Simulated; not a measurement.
## B2Ru (Pmmn): electron–phonon coupling and resistivity

The plan: relax B2Ru (Pmmn), check its phonons, and, if the lattice is stable, compute its Eliashberg function and ρ(T).

Main program and level: unnamed code; DFT PBEsol, scalar-relativistic, plane waves, PAW.

**What experiment says.**

“Superconducting and normal state properties of the layered boride OsB2” (2006, arxiv:cond-mat/0612605) reports for RuB2, by heat capacity, 1.75-5 K fit (unannealed polycrystal): Sommerfeld coefficient γ (electronic heat capacity coefficient) 1.72 ± 0.03 mJ/(mol K²).

## (1) The starting structure

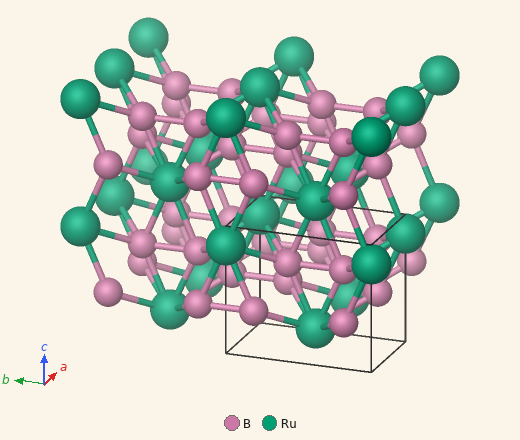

The cell as given, from a free direction (boron pink, ruthenium teal). 2×2×2 cells are drawn. Some periodic images of atoms are drawn too.

## (2) Relaxing cell and atoms

Lattice constant and positions set the bands and the force constants, so the cell is relaxed first.

input.yaml reads:

```yaml
crystal:
  lattice:
    - [2.865, 0.0, 0.0]
    - [0.0, 4.645, 0.0]
    - [0.0, 0.0, 4.045]
  atoms:
    - { symbol: B, position: [0.0, 0.809, 0.361] }
    - { symbol: B, position: [0.0, 0.191, 0.361] }
    - { symbol: B, position: [0.5, 0.309, 0.639] }
    - { symbol: B, position: [0.5, 0.691, 0.639] }
    - { symbol: Ru, position: [0.0, 0.0, 0.8492] }
    - { symbol: Ru, position: [0.5, 0.5, 0.1508] }
kpoints:
  mp_grid: { grid: [8, 6, 6] }
hamiltonian:
  xc: pbesol
scf:
  occupations: { method: gaussian, width: 0.1 }
output:
  forces: true
  stress: true
  eigenvalues: true
relax:
  adjacent_minimum: "off"
  f_tol: 0.005
  max_steps: 80
  cell: { stress_tol: 0.05 }
```

The run is started by

```console
> dft run input.yaml --threads 16 --pin off --max-ram 61440MiB --backend cuda --events-out ev --progress --plain --runs-dir out --max-vram 78GiB
```

Numbers of over 12 decimals in the logs are rounded to 6 here.

Output:

```text
Engine: dft, aarch64-unknown-linux-gnu
Pseudopotentials: kind: paw
Pseudopotential: B, paw, valence charge 3, recommended cutoff 420 eV (normal), B.paw
Pseudopotential: Ru, paw, valence charge 16, recommended cutoff 420 eV (normal), Ru.paw
Functional definition: PBEsol
  exchange = pbesol_x
  correlation = pbesol_c
[...]
Crystal: 6 atoms, lattice volume = 53.831 Å³
Basis set: ecut = 420 eV, 1051 PW (Γ), exchange–correlation on 40×64×60 points (8 copies of the dense FFT grid, shifted against one another)
Bands: 28, of which v1, the nominal top of the filled ones, is band 22 counted from 1 (21 counted from 0)
Symmetry: 8 space group operations
Space group: Pmmn (ITA 59), of the structure as read, at distance tolerance 3.8e-5 Å
k-points: 80 of 288
Non-local potential: B, projectors of the file, l = 0: 2, l = 1: 2, l = 2: 1
Non-local potential: Ru, projectors of the file, l = 0: 3, l = 1: 2, l = 2: 2, l = 3: 1
PAW form: soft (Blöchl's): semilocal exchange-correlation on the pseudo side does not see the compensation charge
PAW frozen core: B, regenerated for the run's functional, and the local potential with it (the file was generated under x = pbe(κ = 0.804, μ = 0.219515), c = pbe(β = 0.066725))
PAW frozen core: Ru, regenerated for the run's functional, and the local potential with it (the file was generated under x = pbe(κ = 0.804, μ = 0.219515), c = pbe(β = 0.066725))
PAW one-centre angular grid: B, 110 points (default); XC on 64 Gauss nodes
PAW one-centre angular grid: Ru, 590 points (default); XC on 64 Gauss nodes
Initial density: superposition of atomic densities (neutral atoms: chi_scale 0, normalization atom), corrected by the library's trained network
Initial wavefunctions: pseudopotential atomic-orbital guess
[...]
Functional: x = pbesol(κ = 0.804, μ = 0.123457), c = pbesol(β = 0.046)
SCF iter   1: F=—  HF=-12245.573741 eV  |F-HF|=—  |Δ(HF+E_count)|=         —  Δρ=7.58e-3  dr2=2.09e-2  ethr=1.77e-3  ⟨swp⟩=5.4  Hψ=9238  notcnv=0
preconditioner: auto → Kerker (q_TF=auto, 2.638 Å⁻¹)  [metal: Δε(μ)=0.034 eV  Ē_g=8.335 eV  σ=0.100 eV  W_gap=0.19  n_scr=14 (ndim 8)  ℏωp=26.8 eV  f_vac=0.000  D(μ)=1.26/eV (n_scr^D=4)]
SCF iter   2: F=—  HF=-12245.570259 eV  |F-HF|=—  |Δ(HF+E_count)|=   3.48e-3  Δρ=4.16e-3  dr2=7.95e-3  ethr=4.76e-5  ⟨swp⟩=1.6  Hψ=3253  notcnv=0
[...]
SCF iter   6: F=-12245.568184 eV  HF=-12245.568184 eV  |F-HF|=2.22e-8  |Δ(HF+E_count)|=   7.00e-8  Δρ=1.04e-5  dr2=6.43e-8  ethr=2.27e-10  ⟨swp⟩=5.1  Hψ=11461  notcnv=0
SCF 1 converged in 6 iterations: F = -12245.568184 eV  dr2 = 6.43e-8
  greatest PAW one-centre occupation: 0.998 electrons in one spin orbital (limit 2), on the Ru atom at site 4 (counted from 0), in its partial waves of l = 0
relax step   1: F+E_penalty+E_count = -12245.56818446 eV  Δ(F+E_penalty+E_count) = +0.000e0 eV  max|allowed force component| = 5.087e-1 eV/Å  Δτ_max = 0.0000 Å  P = -4.701 GPa  Ω = 53.831 Å³  (6 SCF iters, dr2 threshold 1.00e-7 eV, accepted)
[...]
Crystal: 6 atoms, lattice volume = 53.052 Å³
Basis set: ecut = 420 eV, 1039 PW (Γ), exchange–correlation on 40×64×60 points (8 copies of the dense FFT grid, shifted against one another)
[...]
iter 1 solved again at ethr=3.90e-5 eV; its pass at ethr=3.10e-3 eV (dr2=1.72e-2 eV) is discarded
SCF iter   1: F=—  HF=-12245.600134 eV  |F-HF|=—  |Δ(HF+E_count)|=         —  Δρ=4.40e-3  dr2=1.66e-2  ethr=3.90e-5  ⟨swp⟩=1.3  Hψ=10720  notcnv=0
preconditioner: auto → Kerker (q_TF=auto, 2.645 Å⁻¹)  [metal: Δε(μ)=0.040 eV  Ē_g=8.462 eV  σ=0.100 eV  W_gap=0.22  n_scr=14 (ndim 8)  ℏωp=27.0 eV  f_vac=0.000  D(μ)=1.27/eV (n_scr^D=8)]
SCF iter   2: F=—  HF=-12245.597847 eV  |F-HF|=—  |Δ(HF+E_count)|=   2.29e-3  Δρ=2.40e-3  dr2=5.08e-3  ethr=3.76e-5  ⟨swp⟩=1.0  Hψ=2240  notcnv=0
[...]
SCF iter   6: F=-12245.596806 eV  HF=-12245.596806 eV  |F-HF|=6.89e-9  |Δ(HF+E_count)|=   2.85e-8  Δρ=5.27e-6  dr2=1.28e-8  ethr=4.40e-10  ⟨swp⟩=2.6  Hψ=8216  notcnv=0
SCF 2 converged in 6 iterations: F = -12245.596806 eV  dr2 = 1.28e-8
  greatest PAW one-centre occupation: 0.998 electrons in one spin orbital (limit 2), on the Ru atom at site 5 (counted from 0), in its partial waves of l = 0
relax step   2: F+E_penalty+E_count = -12245.59680611 eV  Δ(F+E_penalty+E_count) = -2.862e-2 eV  max|allowed force component| = 3.158e-1 eV/Å  Δτ_max = 0.0087 Å  P = -0.218 GPa  Ω = 53.052 Å³  energy of the carried Pulay correction = +8.848e-4 eV  (6 SCF iters, dr2 threshold 6.00e-7 eV, accepted)
[...]
relax step   3: F+E_penalty+E_count = -12245.60782545 eV  Δ(F+E_penalty+E_count) = -1.102e-2 eV  max|allowed force component| = 8.159e-2 eV/Å  Δτ_max = 0.0132 Å  P = +0.540 GPa  Ω = 52.956 Å³  energy of the carried Pulay correction = +9.947e-4 eV  (6 SCF iters, dr2 threshold 6.00e-7 eV, accepted)
[...]
relax step   4: F+E_penalty+E_count = -12245.60918936 eV  Δ(F+E_penalty+E_count) = -1.364e-3 eV  max|allowed force component| = 2.992e-2 eV/Å  Δτ_max = 0.0075 Å  P = +0.033 GPa  Ω = 53.024 Å³  energy of the carried Pulay correction = +9.168e-4 eV  (6 SCF iters, dr2 threshold 6.00e-7 eV, accepted)
[...]
relax step   5: F+E_penalty+E_count = -12245.60919027 eV  Δ(F+E_penalty+E_count) = -9.086e-7 eV  max|allowed force component| = 7.013e-3 eV/Å  Δτ_max = 0.0015 Å  P = -0.073 GPa  Ω = 53.059 Å³  energy of the carried Pulay correction = +8.767e-4 eV  (6 SCF iters, dr2 threshold 5.87e-8 eV, accepted)
[...]
relax step   6: F+E_penalty+E_count = -12245.60922655 eV  Δ(F+E_penalty+E_count) = -3.628e-5 eV  max|allowed force component| = 1.181e-4 eV/Å  Δτ_max = 0.0003 Å  P = -0.000 GPa  Ω = 53.042 Å³  energy of the carried Pulay correction = +8.969e-4 eV  (6 SCF iters, dr2 threshold 4.80e-8 eV, accepted)
[...]
SCF 7 converged in 8 iterations: F = -12245.608333 eV  dr2 = 4.06e-16
relax step   7: F+E_penalty+E_count = -12245.60833307 eV  Δ(F+E_penalty+E_count) = +8.935e-4 eV  max|allowed force component| = 2.285e-4 eV/Å  Δτ_max = 0.0000 Å  P = -0.010 GPa  Ω = 53.042 Å³  stress off target by 1.97e-2 GPa  SCF on the basis re-selected at this cell (its energy is not comparable with the rows above)  (8 SCF iters)
basis re-selected at this cell: Δ(F+E_penalty+E_count) = +8.935e-4 eV, ΔP = -0.010 GPa vs the last step (what re-selecting the basis moved, of the pressure what is left beyond the Pulay correction that the steps carried, after the strain that the cell walked since its last selection, with what the two solves' SCF thresholds leave and, on support functions, any second-order correction that the steps lacked; it is no measure of the basis error at this ecutwfc). The dense FFT grid was sized anew with the basis: this SCF ran on 20×32×27 points, the steps before it on 20×32×30, so part of this shift can come from that change (see relax.cell in the input reference). [rest of the remark cut]
SCF converged after 8 iterations
Free energy (F): -12245.608333 eV
Harris-Foulkes:  -12245.608333 eV  (|F-HF|=0.00e0)
Internal energy: -12245.601658 eV  (E = F + TS)
E sigma→0 (E₀):  -12245.604996 eV
Entropy (-TS):   -0.006675 eV (-1.112 meV/atom)
Fermi energy:    17.971475 eV
--- Per-component energies (eV) ---
  E_band       = -182.601625
  E_kinetic    = 1226.373478
  E_local      = -3378.874883  (includes V_loc(G=0)·N_el)
  E_nonlocal   = 734.378517
  E_hartree    = 1162.062510
  E_xc         = -509.836319
  E_vxc        = -633.732010  (∫ρ·V_xc dr)
  E_paw        = -7100.430823  (= ΣΔE_a)
  E_vpaw       = -454.871305  (= ΣTr[D̂ρ^β])
  E_aug_tail   = -0.000442  (compensation charges beyond the density's cutoff)
  E_ewald      = -4379.839131
  E_core_change = 0.565436  (= ΣΔE_core)
  E_smearing   = -0.006675  (= −TS)
  E_closure    = -0.000000  (closes the sum)
  Σ components = -12245.608333   (vs F -12245.608333, Δ=0.00e0)
--- Forces (eV/Å), atoms counted from 1 ---
  atom   1  B      0.00000000    -0.00012593    -0.00003429
  atom   2  B     -0.00000000     0.00012593    -0.00003429
  atom   3  B      0.00000000    -0.00012593     0.00003429
  atom   4  B     -0.00000000     0.00012593     0.00003429
  atom   5  Ru     0.00000000    -0.00000000     0.00022850
  atom   6  Ru    -0.00000000     0.00000000    -0.00022850
  max |Σ_I F_I| component: 6.07e-18 eV/Å
--- Stress (GPa, compression-positive) ---
       -0.019715       0.000000       0.000000
        0.000000      -0.008928       0.000000
        0.000000       0.000000      -0.000791
  P = ⅓ Tr σ = -0.0098 GPa (-0.098 kbar)
--- Band table (eV; the first three rows and the last of 80) ---
  k-point 0: bands = [... 18 lower, 14.8535, 15.7477, 16.0810, 16.7146, 17.9168, 19.7630, 22.0184, 22.0939, ... 2 higher]
  k-point 1: bands = [... 18 lower, 14.6116, 15.8900, 16.1270, 16.4767, 18.5089, 19.3535, 21.6463, 22.0639, ... 2 higher]
  k-point 2: bands = [... 18 lower, 14.3956, 15.8880, 15.9153, 16.0532, 18.1227, 19.8211, 19.8599, 22.0141, ... 2 higher]
  k-point 79: bands = [... 18 lower, 14.7447, 14.7447, 15.3462, 15.3462, 18.8328, 18.8328, 18.9896, 18.9896, ... 2 higher]
--- Relaxed structure (6 steps of the walk, 6 accepted, 1 SCFs on fresh bases) ---
  F+E_penalty+E_count = -12245.60833307 eV   max|allowed force component| = 2.285e-4 eV/Å   (the final SCF, on the basis selected at the relaxed cell)
  cell:  # Å, volume = 53.0418 Å³
    - [2.855265, 0.0, 0.0]
    - [0.0, 4.618531, 0.0]
    - [0.0, 0.0, 4.022239]
  atoms:
    - { symbol: B, position: [0, 0.803148, 0.362765] }
    - { symbol: B, position: [0, 0.196852, 0.362765] }
    - { symbol: B, position: [0.500000, 0.303148, 0.637235] }
    - { symbol: B, position: [0.500000, 0.696852, 0.637235] }
    - { symbol: Ru, position: [0, 0, 0.849086] }
    - { symbol: Ru, position: [0.500000, 0.500000, 0.150914] }
```

Run time: 6.9 s. Hardware: 1 × NVIDIA GB200 with 16 threads of Arm Neoverse V2, shared host; peak memory 1.1 GiB; 20 s of CPU time.

Step by step:

```tsv
step	energy less that of the first step (eV)	largest force component (eV/Å)	pressure (GPa)	volume (Å³)
1	0.0000	0.5087	-4.70	53.83
2	-0.0286	0.3158	-0.22	53.05
3	-0.0396	0.0816	0.54	52.96
4	-0.0410	0.0299	0.03	53.02
5	-0.0410	0.0070	-0.07	53.06
6	-0.0410	0.0001	0.00	53.04
7*	-0.0401	0.0002	-0.01	53.04
```

Relaxation steps marked * repeat the geometry before them on a plane-wave basis chosen anew for their cell, so energy and pressure can jump there.

The run keeps the 8 symmetry operations that it works with, so distortions that break them were not tested.

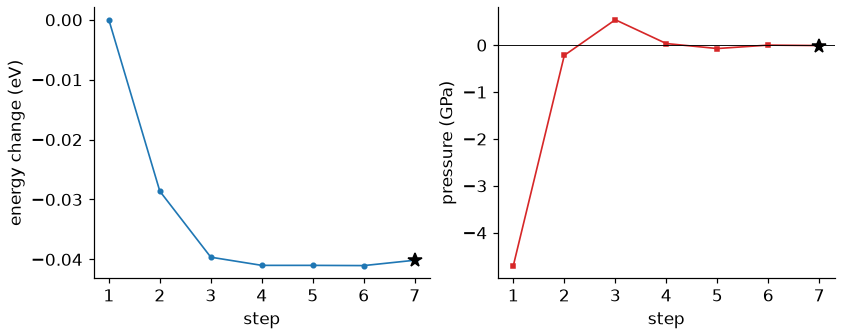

Energy and pressure along the relaxation. Stars mark steps on a basis chosen anew.

```tsv
conventional cell, symmetrised	before	after	change
a (Å)	2.865	2.855	-0.3 %
b (Å)	4.645	4.619	-0.6 %
c (Å)	4.045	4.022	-0.6 %
volume (Å³/atom)	8.97	8.84	-1.5 %
```

The atoms that moved most (Å, as changes of fractional coordinates times the final cell):

```tsv
atom	dx	dy	dz	length
B3	0.000	-0.027	-0.007	0.028
B2	0.000	0.027	0.007	0.028
B4	0.000	0.027	-0.007	0.028
B1	0.000	-0.027	0.007	0.028
```

The relaxed structure:

```cif
data_structure
_symmetry_space_group_name_H-M 'P 1'
_symmetry_Int_Tables_number 1
_cell_length_a 2.8553
_cell_length_b 4.6185
_cell_length_c 4.0222
_cell_angle_alpha 90.000
_cell_angle_beta 90.000
_cell_angle_gamma 90.000
_cell_volume 53.04
loop_
_atom_site_label
_atom_site_type_symbol
_atom_site_fract_x
_atom_site_fract_y
_atom_site_fract_z
_atom_site_occupancy
B1 B 0.00000 0.80315 0.36277 1
B2 B 0.00000 0.19685 0.36277 1
B3 B 0.50000 0.30315 0.63723 1
B4 B 0.50000 0.69685 0.63723 1
Ru5 Ru 0.00000 0.00000 0.84909 1
Ru6 Ru 0.50000 0.50000 0.15091 1
```

This step gave:

```
pressure          : -0.009812 GPa
volume per atom   : 8.840 Å³/atom
metallic on mesh  : yes
gap on the k-mesh : 0 eV
```

The largest force is now 2.3e-4 eV/Å and the largest stress component 0.020 GPa.

## (3) Tight relaxation

Residual forces and stress shift phonon frequencies, so the cell is relaxed again, with tight thresholds and the mesh and smearing of this input.

input.yaml reads:

```yaml
crystal:
  lattice:
    - [2.8552651928, 0.0, 0.0]
    - [0.0, 4.6185307151, 0.0]
    - [0.0, 0.0, 4.0222389503]
  atoms:
    - { symbol: B, position: [0.0, 0.8031479986, 0.3627651854] }
    - { symbol: B, position: [0.0, 0.1968520014, 0.3627651854] }
    - { symbol: B, position: [0.5, 0.3031479986, 0.6372348146] }
    - { symbol: B, position: [0.5, 0.6968520014, 0.6372348146] }
    - { symbol: Ru, position: [0.0, 0.0, 0.8490863984] }
    - { symbol: Ru, position: [0.5, 0.5, 0.1509136016] }
kpoints:
  mp_grid: { grid: [10, 6, 8] }
hamiltonian:
  xc: pbesol
scf:
  occupations: { method: methfessel_paxton, width: 0.2 }
output:
  forces: true
  stress: true
  eigenvalues: true
relax:
  adjacent_minimum: "off"
  f_tol: 0.001
  max_steps: 60
  cell: { stress_tol: 0.01 }
```

Output:

```text
[the first part of the log is left out]
  E_closure    = -0.000000  (closes the sum)
  Σ components = -12245.598756   (vs F -12245.598756, Δ=0.00e0)
--- Forces (eV/Å), atoms counted from 1 ---
  atom   1  B      0.00000000    -0.00000013    -0.00002944
  atom   2  B      0.00000000     0.00000013    -0.00002944
  atom   3  B     -0.00000000    -0.00000013     0.00002944
  atom   4  B     -0.00000000     0.00000013     0.00002944
  atom   5  Ru     0.00000000    -0.00000000    -0.00023165
[...]
--- Band table (eV; the first three rows and the last of 120) ---
[...]
--- Relaxed structure (6 steps of the walk, 6 accepted, 2 SCFs on fresh bases) ---
[...]
cell:  # Å, volume = 53.0441 Å³
    - [2.850444, 0.0, 0.0]
    - [0.0, 4.624364, 0.0]
    - [0.0, 0.0, 4.024135]
  atoms:
    - { symbol: B, position: [0, 0.804008, 0.362464] }
    - { symbol: B, position: [0, 0.195992, 0.362464] }
    - { symbol: B, position: [0.5, 0.304008, 0.637536] }
    - { symbol: B, position: [0.5, 0.695992, 0.637536] }
    - { symbol: Ru, position: [0, 0, 0.848472] }
    - { symbol: Ru, position: [0.5, 0.500000, 0.151528] }
[key lines of the parts left out:]
P = ⅓ Tr σ = 0.0014 GPa (0.014 kbar)
```

It took 9.6 s on 1 × NVIDIA GB200 with 16 threads; peak memory 1.1 GiB.

Relaxation path:

```tsv
step	energy less that of the first step (eV)	largest force component (eV/Å)	pressure (GPa)	volume (Å³)
1	0.0000	0.0444	0.01	53.04
2	-0.0004	0.0363	-0.02	53.05
3	-0.0006	0.0123	0.03	53.04
4	-0.0006	0.0013	0.00	53.04
5	-0.0006	0.0003	0.00	53.04
6	-0.0006	0.0003	0.00	53.04
7	-0.0006	0.0002	0.00	53.04
8	-0.0006	0.0002	0.00	53.04
```

The log counts 2 steps on a newly chosen plane-wave basis, not all of them marked here; energy and pressure can jump at such steps.

```tsv
conventional cell, symmetrised	before	after	change
a (Å)	2.855	2.850	-0.2 %
b (Å)	4.619	4.624	+0.1 %
c (Å)	4.022	4.024	+0.0 %
volume (Å³/atom)	8.84	8.84	+0.0 %
```

Final coordinates:

```xyz
6
Lattice="2.8504 0.0000 0.0000 0.0000 4.6244 0.0000 0.0000 0.0000 4.0241" Properties=species:S:1:pos:R:3 pbc="T T T"
B     0.0000    3.7180    1.4586
B     0.0000    0.9063    1.4586
B     1.4252    1.4058    2.5655
B     1.4252    3.2185    2.5655
Ru    0.0000    0.0000    3.4144
Ru    1.4252    2.3122    0.6098
```

Numbers from this step:

- pressure: 0.001383 GPa
- volume per atom: 8.841 Å³/atom

The largest force is now 2.3e-4 eV/Å and the largest stress component 0.0036 GPa, small enough for phonons.

(Part 1 of 3 ends here.)

[Logs are printed without paths, hosts, clocks, repeated set-up lines and the standing remarks that a program may print on its own settings, such as how far it seeks lower states.]

[Hosts, paths, dates, database ids (printed as entryN), source tags and the programs' standing remarks are cut or masked in the printed files.]
